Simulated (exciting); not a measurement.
# Electron–core-hole interaction in the O K spectrum of BaO, part 2 of 2

Aim: the O K absorption edge of BaO with the electron–hole interaction treated explicitly, and what each term of the kernel does.

exciting sodium; X-ray absorption, core-level Bethe-Salpeter equation, exchange and statically screened direct term, Tamm-Dancoff, all-electron LAPW+lo LDA.

So far. Step 6 (Exchange alone): Maxima (height): 4.1 eV (0.52), 5.8 eV (0.51), 7.4 eV (0.81), 8.9 eV (0.69) and 20.2 eV (0.59); 3 lower ones aren't listed. Against the independent-particle run the r.m.s. difference is 3 %. Step 7 (Direct term alone): Maxima (height): 1.2 eV (1.05), 3.1 eV (0.62), 4.6 eV (0.75), 5.9 eV (0.64) and 17.8 eV (0.46); 4 lower ones aren't listed. Against the singlet run the r.m.s. difference is 4 %. The highest maximum lies at 1.2 eV (1.05), against 1.2 eV (1.00).

The database entry behind the starting cell differs from later determinations by our own check (about 0.7 % short), so it need not match the best structure at ambient conditions.

## 9. Local-field cutoff

Changed against the first singlet run: cutoff of the kernels (bohr⁻¹) from 3 to 2.

The input, input.xml:

```
<input>
  <title>BaO</title>
  <structure speciespath="." autormt="false" epslat="1.0e-5">
    <crystal>
      <basevect>0.0000000000 5.1967468418 5.1967468418</basevect>
      <basevect>5.1967468418 0.0000000000 5.1967468418</basevect>
      <basevect>5.1967468418 5.1967468418 0.0000000000</basevect>
    </crystal>
    <species speciesfile="Ba.xml" rmt="2.464">
      <atom coord="0.0000000000 0.0000000000 0.0000000000"/>
    </species>
    <species speciesfile="O.xml" rmt="2.300">
      <atom coord="0.5000000000 0.5000000000 0.5000000000"/>
    </species>
  </structure>
  <groundstate do="skip" xctype="LDA_PW" ngridk="4 4 4" rgkmax="7" gmaxvr="14" nempty="8" swidth="0.001" maxscl="100" epsengy="1e-5"/>
  <xs xstype="BSE" ngridk="5 5 5" ngridq="5 5 5" vkloff="0.097 0.273 0.493" rgkmax="7" nempty="33" gqmax="2" lmaxapwwf="5" lmaxemat="2" broad="0.01654" tevout="true">
    <energywindow intv="17.984 19.601" points="439"/>
    <screening screentype="full" nempty="50"/>
    <BSE xas="true" xasspecies="2" xasatom="1" xasedge="K" bsetype="singlet" nstlxas="1 29"/>
    <qpointset>
      <qpoint>0 0 0</qpoint>
    </qpointset>
    <plan>
      <doonly task="xsgeneigvec"/>
      <doonly task="screen"/>
      <doonly task="scrcoulint"/>
      <doonly task="exccoulint"/>
    </plan>
  </xs>
</input>
```

The input, input.xml for the last start (plan only):

```
  <plan>
    <doonly task="bse"/>
  </plan>
```

Command:

```bash
OMP_NUM_THREADS=1 mpirun -n 4 exciting
OMP_NUM_THREADS=4 exciting
```

Numbers of over 12 decimals in the logs are rounded to 6 here.

Log:

```text
| EXCITING SODIUM started for task xsgeneigvec ( 301)                          =
One-shot GS runs for BSE calculations
One-shot GS runs for k+qmt/2 grids
Info(xsgeneigvec): Generating eigenvectors for Q-point      1
Info(xsgeneigvec): Generation of eigenvectors finished
| EXCITING SODIUM started for task screen ( 430)                               =
Info(screenlauncher): Calculating screening for unshifted q-grid.
Info(screenlauncher): Number of q points:      10
Info(screenlauncher): lowest (partially)  unoccupied state:     14
[...]
Info(setup_bse_block): Setting up RR part of hamiltonian
Info(setup_bse_block): Singlet spin state
Info(bse): Diagonalizing RR Hamiltonian (TDA)
Info(bse): Invoking Lapack routine ZHEEVR
      7250 eigen solutions found in the interval:
         i1=       1 i2=    7250
Info(bse): Writing excition energies and oscillator strengths to text file.
Info(makespectrum_dist): Making spectrum using formula for coupling with time reversed AR basis.
Info(makespectrum_dist): Using formalism for vanishing momentum transfer.
Info(writederived): Writing quantities derived from the macroscopic dielectric function.
Info(bselauncher): Spectrum finished for iqmt=  1
Info(bselauncher): All done for BSE type singlet
```

The job ended after 10 min (4 MPI ranks of Arm Neoverse V1, shared host).

Wall time by task: xsgeneigvec 5.3 s, screen 51 s, scrcoulint 5.1 min, exccoulint 88 s, bse 2.7 min.

These settings are cheaper. The spectrum differs from the singlet run by 7 % r.m.s. The highest maximum lies at 1.3 eV (0.91), against 1.2 eV (1.00). The kernels miss the short-range part of the Coulomb interaction, its components above their cutoff.

```csv
E (eV),first run,this run
-3.0,0.03,0.03
-2.0,0.05,0.04
-1.0,0.10,0.09
0.0,0.34,0.30
1.0,0.95,0.84
2.0,0.74,0.71
3.0,0.61,0.57
4.0,0.58,0.54
5.0,0.69,0.69
6.0,0.66,0.68
7.0,0.38,0.41
8.0,0.32,0.34
9.0,0.18,0.19
10.0,0.18,0.19
11.0,0.19,0.20
12.0,0.14,0.15
13.0,0.14,0.15
14.0,0.19,0.19
15.0,0.13,0.14
16.0,0.20,0.20
17.0,0.41,0.41
18.0,0.46,0.49
19.0,0.37,0.40
20.0,0.21,0.23
21.0,0.12,0.13
22.0,0.12,0.13
23.0,0.12,0.13
24.0,0.15,0.16
25.0,0.20,0.22
26.0,0.19,0.19
```

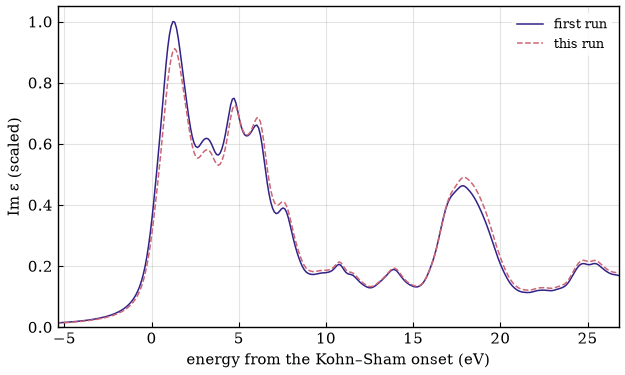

This run beside the first singlet run.

## 10. From independent particles to the full kernel

```csv
level,curve passes 0.15 (eV),highest maximum (eV),its height
IP,1.4,7.4,0.82
RPA,1.5,7.4,0.81
direct only,-0.6,1.2,1.05
singlet,-0.6,1.2,1.00
```

```csv
E (eV),IP,RPA,direct only,singlet
-3.0,0.01,0.01,0.03,0.03
-2.0,0.02,0.02,0.05,0.05
-1.0,0.02,0.02,0.10,0.10
0.0,0.04,0.04,0.38,0.34
1.0,0.11,0.10,1.02,0.95
2.0,0.27,0.26,0.74,0.74
3.0,0.45,0.43,0.62,0.61
4.0,0.53,0.51,0.59,0.58
5.0,0.42,0.40,0.68,0.69
6.0,0.52,0.50,0.64,0.66
7.0,0.70,0.68,0.37,0.38
8.0,0.54,0.55,0.31,0.32
9.0,0.67,0.69,0.17,0.18
10.0,0.29,0.30,0.17,0.18
11.0,0.23,0.23,0.19,0.19
12.0,0.23,0.23,0.14,0.14
13.0,0.17,0.17,0.14,0.14
14.0,0.17,0.18,0.18,0.19
15.0,0.21,0.21,0.13,0.13
16.0,0.13,0.13,0.20,0.20
17.0,0.18,0.18,0.41,0.41
18.0,0.30,0.30,0.45,0.46
19.0,0.44,0.43,0.35,0.37
20.0,0.57,0.58,0.20,0.21
21.0,0.37,0.39,0.12,0.12
22.0,0.19,0.20,0.11,0.12
23.0,0.17,0.18,0.12,0.12
24.0,0.16,0.17,0.15,0.15
25.0,0.21,0.21,0.20,0.20
26.0,0.26,0.27,0.18,0.19
```

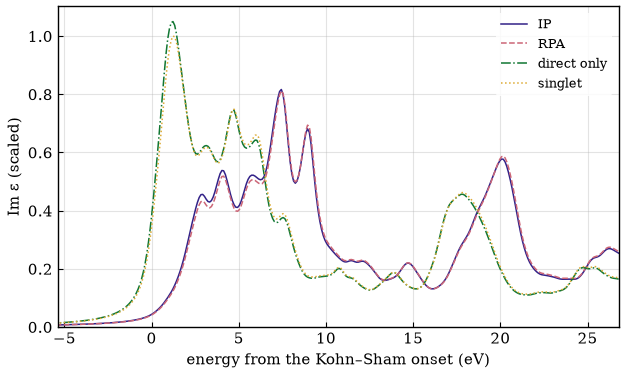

The spectrum at each level.

## 11. Results

* absorber and edge: O K, atom 2
* surroundings: 6 Ba at 2.75 Å (octahedral, site symmetry m-3m)
* first bright state: -0.10 eV from the Kohn–Sham onset, on this mesh
* highest maximum: 1.2 eV
* cost of the BSE run: 21 min on 4 MPI ranks of Arm Neoverse V1, shared host; the last task ran on as many threads

Is a core exciton bound? Undecided on this mesh: the first bright state (over 5 % of the brightest) lies at -0.10 eV from the Kohn–Sham onset and at -0.17 eV from the lowest bare transition of its own mesh; weaker or dark states reach down to -0.47 eV. Changing the half width (eV) from 0.45 to 0.11 alters the spectrum by 26 % r.m.s. Exchange alone changes the independent-particle spectrum by 3 % r.m.s. Leaving exchange out of the full kernel changes the spectrum by 4 % r.m.s. A mesh of 125 points doesn't converge binding energies. Exchange and the short-range direct term aren't converged in the kernel cutoff. The zero comes from the unshifted 4×4×4 ground-state mesh; it is exact only where the band minimum lies on that mesh. The Kohn–Sham onset, 501 eV, is no photon energy: the scale needs a rigid shift. No quasiparticle correction widens the gap or stretches the bands. Vibrations and energy-dependent lifetimes are left out. The structure is a published determination, not relaxed.

[Banner, clock and machine lines of the logs are left out without a mark of their own.]

[Logs are printed without paths, hosts, clocks, repeated set-up lines and the standing remarks that a program may print on its own settings, such as how far it seeks lower states.]

[Hosts, paths, dates, database ids (printed as entryN), source tags and the programs' standing remarks are cut or masked in the printed files.]
